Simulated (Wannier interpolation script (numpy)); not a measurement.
# Anomalous Hall conductivity of GaFe₃ by two programs

GaFe₃ in the cubic space group Fm3̄m, a = 5.783 Å. The same cell went through two programs with PBE and spin–orbit coupling: the unnamed code with norm-conserving potentials and a cutoff of 860 eV, Quantum ESPRESSO with norm-conserving potentials and 1048 eV (self-consistent meshes 5 × 5 × 5 and 6 × 6 × 6). Both sets of Wannier functions (4 × 4 × 4 k-points) were summed by one script, so the plot compares the states and their Wannier functions, not the sum. Counted along the magnetisation, which points along a cube edge, with Fermi occupations at 300 K.

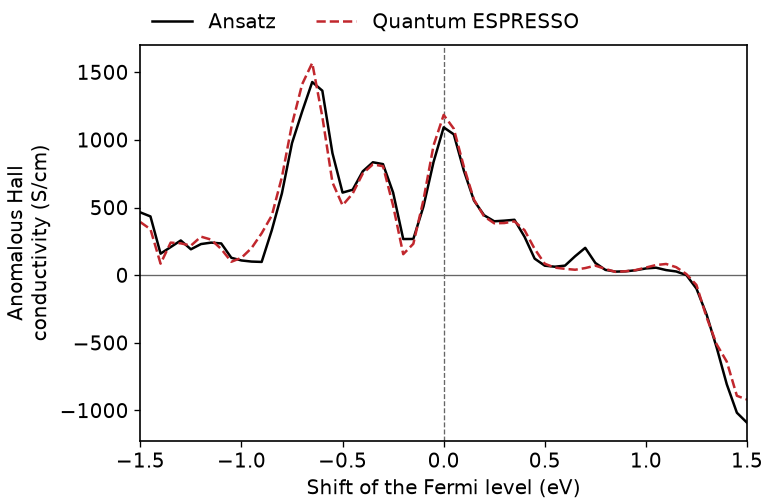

At the Fermi level the anomalous Hall conductivity is 1090 with the unnamed code and 1180 S/cm with Quantum ESPRESSO. Over the range shown the curves lie at most 216 S/cm apart, at −0.55 eV, or 14 % of the largest value. Impurity scattering (skew scattering, side jump) isn't included.

Unless a measurement is named, the values are calculated.

Measured cost of this study's runs, whether or not they are used above (PBE, spin-orbit, GaFe3, 4 atoms), on shared hosts:

| program | run | k-mesh | cutoff | hardware | wall time |
| --- | --- | --- | --- | --- | --- |
| Wannier interpolation script | sums over meshes up to 96×96×96 | 4×4×4 | 860 eV | 16 threads of Arm Neoverse N1 | 5.7 min |
| Quantum ESPRESSO's pw.x | SCF | 6×6×6 | 1047.6 eV | 16 MPI ranks of Arm Neoverse N1 | 1.8 min |
| Quantum ESPRESSO's pw.x | states at fixed density | 4×4×4 | 1047.6 eV | 16 MPI ranks of Arm Neoverse N1 | 3.5 min |
| Wannier interpolation script | sums over meshes up to 96×96×96 | 4×4×4 | 1047.6 eV | 16 threads of Arm Neoverse N1 | 4.8 min |

Each time is that of one step. Some steps read the files of earlier runs, which need not all be listed here.
